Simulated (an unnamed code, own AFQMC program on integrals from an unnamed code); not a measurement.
# BSiC (doublet): AFQMC on the coupled-cluster ladder at angle B1–C2–Si3 = 71.2°, cc-pVDZ, part 2 of 2

unnamed code, Gaussian basis, and an in-house AFQMC program on its integrals; all values are calculated; cc-pVDZ, frozen cores.

**10. Phaseless AFQMC, single-determinant trial on UHF**

It reads the integrals that the CCSD(T) run on this determinant wrote.

The run is started by

```
afqmc ham --method phaseless --trial hf --walkers 120 --populations 1 --least-time 40 --time-step 0.005 --steps-per-block 20 --equilibration-blocks 112 --max-blocks 600 --target-error 0.0012000000000000001 --factor-cut 1e-05 --start spin_pure --seed 1569 --taylor-order 6
```

The program printed:

```text
orbitals 39  electrons 6 5  factors 316 of 451
reference energy -351.27421319 Eh
CCSD correlation -0.28602316 Eh in 19 cycles, weight of the determinant in the CISD state 0.7291
energy of the start -351.278941 Eh
 block  time / (1/Eh)  mean weight  energy / Eh
     1     0.100  1.0013  -351.332133
     2     0.200  1.0011  -351.376877
     3     0.300  1.0017  -351.399220
     4     0.400  1.0008  -351.424048
     5     0.500  1.0018  -351.454554
     6     0.600  1.0009  -351.475831
     7     0.700  1.0017  -351.484548
     8     0.800  1.0015  -351.493516
     9     0.900  0.9998  -351.504919
    10     1.000  1.0021  -351.513168
    18     1.800  0.9996  -351.536798
    35     3.500  1.0015  -351.591131
    52     5.200  0.9972  -351.580934
    69     6.900  1.0006  -351.551912
    86     8.600  0.9999  -351.613527
   103    10.300  1.0024  -351.572902
   120    12.000  1.0009  -351.568894
   137    13.700  0.9993  -351.563482
   154    15.400  1.0020  -351.573567
   171    17.100  1.0010  -351.585409
   188    18.800  1.0018  -351.607280
   205    20.500  0.9984  -351.564622
   222    22.200  1.0014  -351.587789
   239    23.900  1.0001  -351.612400
   256    25.600  1.0012  -351.597545
   273    27.300  0.9992  -351.577079
   290    29.000  0.9997  -351.583401
   307    30.700  0.9986  -351.573375
   324    32.400  1.0024  -351.609875
   341    34.100  0.9983  -351.556018
   358    35.800  1.0003  -351.599601
   375    37.500  1.0002  -351.564701
   392    39.200  1.0003  -351.542693
   409    40.900  1.0019  -351.576611
   426    42.600  1.0008  -351.582420
   443    44.300  0.9989  -351.616095
   460    46.000  1.0006  -351.533336
   477    47.700  1.0003  -351.582480
   494    49.400  1.0010  -351.589505
   511    51.100  0.9982  -351.562231
   528    52.800  0.9988  -351.568160
   545    54.500  0.9976  -351.617557
   562    56.200  0.9999  -351.610844
   579    57.900  0.9994  -351.559725
   596    59.600  1.0010  -351.555688
   613    61.300  1.0003  -351.565467
   630    63.000  1.0004  -351.592895
   647    64.700  1.0012  -351.598861
   664    66.400  0.9992  -351.560754
   681    68.100  1.0006  -351.585458
   698    69.800  0.9983  -351.568355
blocks merged  error / Eh  count
     1  0.001027  600
     2  0.001379  300
     4  0.001845  150
     8  0.002410  75
    16  0.003099  37
    32  0.003325  18
    64  0.003582  9
energy -351.574625 +/- 0.003325 Eh
```

Energy -9566.8329 ± 0.0905 eV. Caveats: constraint bias not in the error; error above the target.

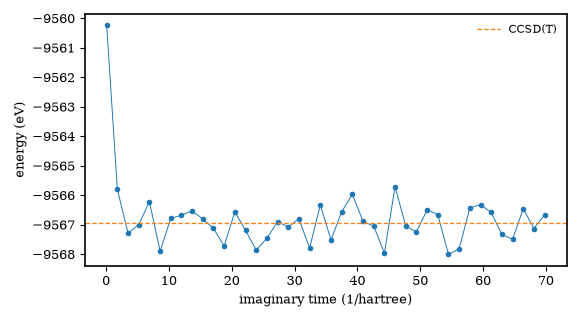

Block energies along the walk.

**11. CCSD(T) on ROHF**

in.yaml reads:

```yaml
crystal:
  periodic: [false, false, false]
  atoms:
    - {symbol: B, position_ang: [0.125370, 0.000000, -1.166532]}
    - {symbol: C, position_ang: [-0.988578, 0.000000, -0.369024]}
    - {symbol: Si, position_ang: [0.374504, 0.000000, 0.606847]}
basis:
  gaussian: {orbitals: cc-pVDZ}
magnetization: {spin_polarized: false, initial_magnetization: 1}
correlation: {method: ccsd_t, electrons: outside_noble_gas, hamiltonian_folder: ham}
```

The run is started by

```
dft run in.yaml --threads 1 --pin off --events-out ev --progress --plain --max-ram 1382MiB
```

The program printed, shortened:

```text
Functional definition: HF
  name "HF"
  cite "Fock, Z. Phys. 61, 126 (1930) doi:10.1007/BF01340294"
  parent pbe
[...]
451 factors; integrals over basis functions are off by at most 6.6e-4 eV
[...]
mean field -9558.35595851 eV, -351.2631025888 hartree, gradient 2.9e-6 eV, S^2 0.750000; 7 other end points of the search recorded, 0 dependent functions left out
[...]
determinant -9558.35595851 eV, -351.2631025888 hartree, with singles and doubles -9566.42580479 eV, -351.5596639696 hartree
determinant -9556.24073436 eV, -351.1853695350 hartree, with singles and doubles -9563.67146139 eV, -351.4584437166 hartree
determinant -9555.57759815 eV, -351.1609997290 hartree, with singles and doubles -9564.25415560 eV, -351.4798573338 hartree
7 core orbitals not correlated: weight in the atoms' cores, before any rotation towards them, 1.000 or more for the frozen orbitals, at most 0.000 for the correlated occupied ones
reference -9558.35595851 eV, -351.2631025888 hartree; 6, 5 occupied and 33, 34 virtual orbitals, 451 factors
second order -7.45158571 eV of doubles, -0.07379787 eV of singles
cycle   1  -8.06815520 eV  change    1.7e-3 eV  update   6.8e-3
[...]
cycle  10  -8.07851965 eV  change   -6.2e-6 eV  update   6.5e-6
perturbative correction -0.52720681 eV, -0.0193744929 hartree
Total energy: -9566.96168497 eV, -351.5793572031 hartree
```

Run time: 3.9 s. Hardware: 1 thread of Intel Xeon 6975P-C (Granite Rapids), shared host.

From the report: correlation -8.6057 eV; T1 0.055; largest double amplitude 0.08.

This run also writes the integrals to the folder ham.

**12. CCSDT(Q) on ROHF**

in.yaml, as its differences from that of step 11:

```diff
@@ -9,2 +9,2 @@
 magnetization: {spin_polarized: false, initial_magnetization: 1}
-correlation: {method: ccsd_t, electrons: outside_noble_gas, hamiltonian_folder: ham}
+correlation: {method: ccsdt_q, electrons: outside_noble_gas}
```

The command is unchanged.

The program printed, shortened:

```text
Functional definition: HF
  name "HF"
  cite "Fock, Z. Phys. 61, 126 (1930) doi:10.1007/BF01340294"
  parent pbe
[...]
877 factors; integrals over basis functions are off by at most 1.4e-7 eV
[...]
mean field -9558.35602469 eV, -351.2631050210 hartree, gradient 1.7e-6 eV, S^2 0.750000; 7 other end points of the search recorded, 0 dependent functions left out
[...]
determinant -9558.35602469 eV, -351.2631050210 hartree, with singles and doubles -9566.42587733 eV, -351.5596666356 hartree
determinant -9556.24080128 eV, -351.1853719944 hartree, with singles and doubles -9563.67153745 eV, -351.4584465119 hartree
determinant -9555.57766259 eV, -351.1610020970 hartree, with singles and doubles -9564.25423078 eV, -351.4798600970 hartree
7 core orbitals not correlated: weight in the atoms' cores, before any rotation towards them, 1.000 or more for the frozen orbitals, at most 0.000 for the correlated occupied ones
reference -9558.35602469 eV, -351.2631050210 hartree; 6, 5 occupied and 33, 34 virtual orbitals, 877 factors
second order -7.45160667 eV of doubles, -0.07379806 eV of singles
cycle   1  -7.52855238 eV  change   -3.8e-4 eV  update   1.3e-1
[...]
cycle  26  -8.63648426 eV  change   -6.0e-7 eV  update   3.5e-7
perturbative correction -0.05979226 eV, -0.0021973249 hartree
Total energy: -9567.05230121 eV, -351.5826872884 hartree
```

Run time: 27 s. Hardware: 1 thread of Intel Xeon 6975P-C (Granite Rapids), shared host; peak memory 0.5 GiB.

From the report: correlation -8.6963 eV; T1 0.060; largest double amplitude 0.11.

**13. Phaseless AFQMC, single-determinant trial on ROHF**

It reads the integrals that the CCSD(T) run on this determinant wrote.

The run is started by

```
afqmc ham --method phaseless --trial hf --walkers 120 --populations 1 --least-time 40 --time-step 0.005 --steps-per-block 20 --equilibration-blocks 112 --max-blocks 600 --target-error 0.0012000000000000001 --factor-cut 1e-05 --start spin_pure --seed 1569 --taylor-order 6
```

The program printed:

```text
orbitals 39  electrons 6 5  factors 316 of 451
reference energy -351.26310259 Eh
CCSD correlation -0.29688014 Eh in 16 cycles, weight of the determinant in the CISD state 0.7853
energy of the start -351.263102 Eh
 block  time / (1/Eh)  mean weight  energy / Eh
     1     0.100  1.0013  -351.318041
     2     0.200  1.0012  -351.364342
     3     0.300  1.0017  -351.388407
     4     0.400  1.0010  -351.415593
     5     0.500  1.0018  -351.446021
     6     0.600  1.0008  -351.469757
     7     0.700  1.0019  -351.478652
     8     0.800  1.0020  -351.498968
     9     0.900  1.0001  -351.510938
    10     1.000  1.0021  -351.514317
    18     1.800  0.9993  -351.510065
    35     3.500  1.0013  -351.552344
    52     5.200  0.9975  -351.579065
    69     6.900  1.0016  -351.583761
    86     8.600  1.0002  -351.571869
   103    10.300  1.0016  -351.586435
   120    12.000  1.0020  -351.657466
   137    13.700  0.9991  -351.557895
   154    15.400  1.0016  -351.574016
   171    17.100  1.0017  -351.565314
   188    18.800  1.0017  -351.587414
   205    20.500  0.9988  -351.574262
   222    22.200  1.0018  -351.565986
   239    23.900  1.0009  -351.582645
   256    25.600  1.0013  -351.576085
   273    27.300  0.9994  -351.551928
   290    29.000  0.9990  -351.594068
   307    30.700  1.0011  -351.565060
   324    32.400  0.9966  -351.574704
   341    34.100  0.9976  -351.561221
   358    35.800  1.0010  -351.609154
   375    37.500  1.0005  -351.579774
   392    39.200  0.9999  -351.558753
   409    40.900  1.0016  -351.599093
   426    42.600  0.9998  -351.576062
   443    44.300  0.9993  -351.568042
   460    46.000  1.0007  -351.537154
   477    47.700  1.0008  -351.576161
   494    49.400  1.0015  -351.642355
   511    51.100  0.9985  -351.566884
   528    52.800  0.9993  -351.549666
   545    54.500  0.9989  -351.574425
   562    56.200  1.0004  -351.583361
   579    57.900  0.9992  -351.559424
   596    59.600  1.0007  -351.539536
   613    61.300  1.0003  -351.542859
   630    63.000  1.0009  -351.546310
   647    64.700  1.0001  -351.562564
   664    66.400  0.9981  -351.543021
   681    68.100  1.0015  -351.576528
   698    69.800  0.9999  -351.526149
blocks merged  error / Eh  count
     1  0.001044  600
     2  0.001394  300
     4  0.001834  150
     8  0.002319  75
    16  0.002803  37
    32  0.002602  18
    64  0.001514  9
energy -351.570109 +/- 0.002803 Eh
```

Energy -9566.7100 ± 0.0763 eV. Caveats: constraint bias not in the error; error above the target.

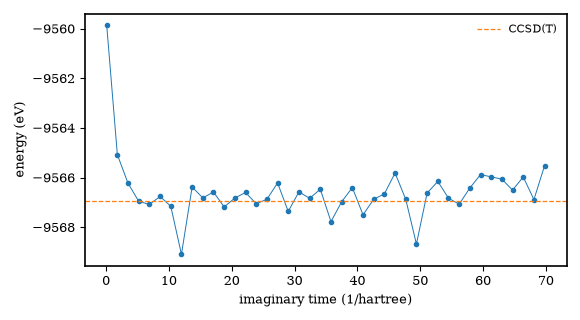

Block energies along the walk.

**14. Free-projection AFQMC, CISD trial on ROHF**

It reads the integrals that the CCSD(T) run on this determinant wrote.

The run is started by

```
afqmc ham --method free --trial cisd --walkers 60 --time-step 0.03 --max-blocks 80 --target-error 0.0004 --factor-cut 1e-05 --seed 1954 --times 0,0.21,0.42,0.81,1.2,1.8,2.4,3 --taylor-order 8
```

The program printed:

```text
orbitals 39  electrons 6 5  factors 316 of 451
reference energy -351.26310259 Eh
CCSD correlation -0.29688014 Eh in 16 cycles, weight of the determinant in the CISD state 0.7853
repeat  energy at the last time / Eh  error
    10  -351.579935  0.003750
    20  -351.581380  0.002058
    30  -351.583310  0.001881
    40  -351.584100  0.001742
    50  -351.583909  0.001498
    60  -351.583584  0.001461
    70  -351.583307  0.001364
    80  -351.581964  0.001275
time / (1/Eh)  energy / Eh  error  mean overlap
  0.00  -351.560564  0.000461  1.2740
  0.21  -351.568930  0.000526  1.2706
  0.42  -351.572640  0.000563  1.2777
  0.81  -351.577111  0.000677  1.2681
  1.20  -351.579533  0.000678  1.2776
  1.80  -351.580582  0.000835  1.2919
  2.40  -351.582011  0.001038  1.2753
  3.00  -351.581964  0.001275  1.2782
energy -351.581964 +/- 0.001275 Eh
```

Energy -9567.0326 ± 0.0347 eV. The run doesn't count as converged. Caveats: remainder of the start not in the error; error above the target.

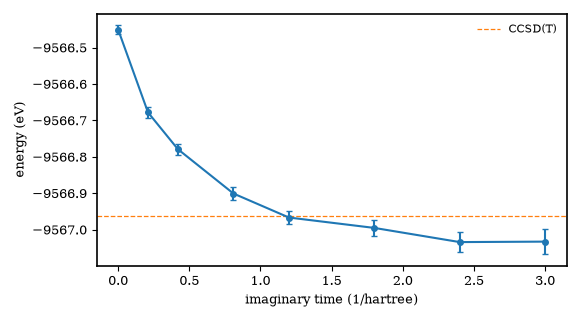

Energy against projection time, with error bars.

**15. AFQMC on the ladder**

On the UHF determinant, counted from CCSDT(Q) (a yardstick, not exact):

| level | energy (eV) | from CCSDT(Q) (kcal/mol) | statistical error (kcal/mol) |
| --- | --- | --- | --- |
| HF | -9558.6583 | +193.76 |  |
| MP2 | -9565.4637 | +36.83 |  |
| CCSD | -9566.4414 | +14.28 |  |
| CCSD(T) | -9566.9460 | +2.64 |  |
| CCSDT(Q) | -9567.0606 | 0.00 |  |
| Phaseless AFQMC, single-determinant trial, step 0.005, 120 walkers | -9566.8329 | +5.25 | 2.09 |

On the ROHF determinant, counted from CCSDT(Q) (a yardstick, not exact):

| level | energy (eV) | from CCSDT(Q) (kcal/mol) | statistical error (kcal/mol) |
| --- | --- | --- | --- |
| HF | -9558.3560 | +200.54 |  |
| MP2 | -9565.8813 | +27.00 |  |
| CCSD | -9566.4345 | +14.25 |  |
| CCSD(T) | -9566.9617 | +2.09 |  |
| CCSDT(Q) | -9567.0523 | 0.00 |  |
| Phaseless AFQMC, single-determinant trial, step 0.005, 120 walkers | -9566.7100 | +7.89 | 1.76 |

The functionals' totals stand on their own zeros and serve differences with other points: PBE -9578.411 eV; r2SCAN -9583.004 eV; PBE0 -9579.139 eV; B3LYP -9585.238 eV; wB97M-V -9583.757 eV; B2PLYP -9579.524 eV.

**16. Outcome**

What follows sums up all 2 parts.

```
                                                       quantity                  value
                                   CCSD(T) on UHF from CCSDT(Q)         +2.64 kcal/mol
 Phaseless AFQMC, single-determinant trial on UHF from CCSDT(Q)  +5.25 ± 2.09 kcal/mol
                                  CCSD(T) on ROHF from CCSDT(Q)         +2.09 kcal/mol
Phaseless AFQMC, single-determinant trial on ROHF from CCSDT(Q)  +7.89 ± 1.76 kcal/mol
```

**Reading.** Error bars are statistical and leave out the constraint, the time step and what remains of the start.
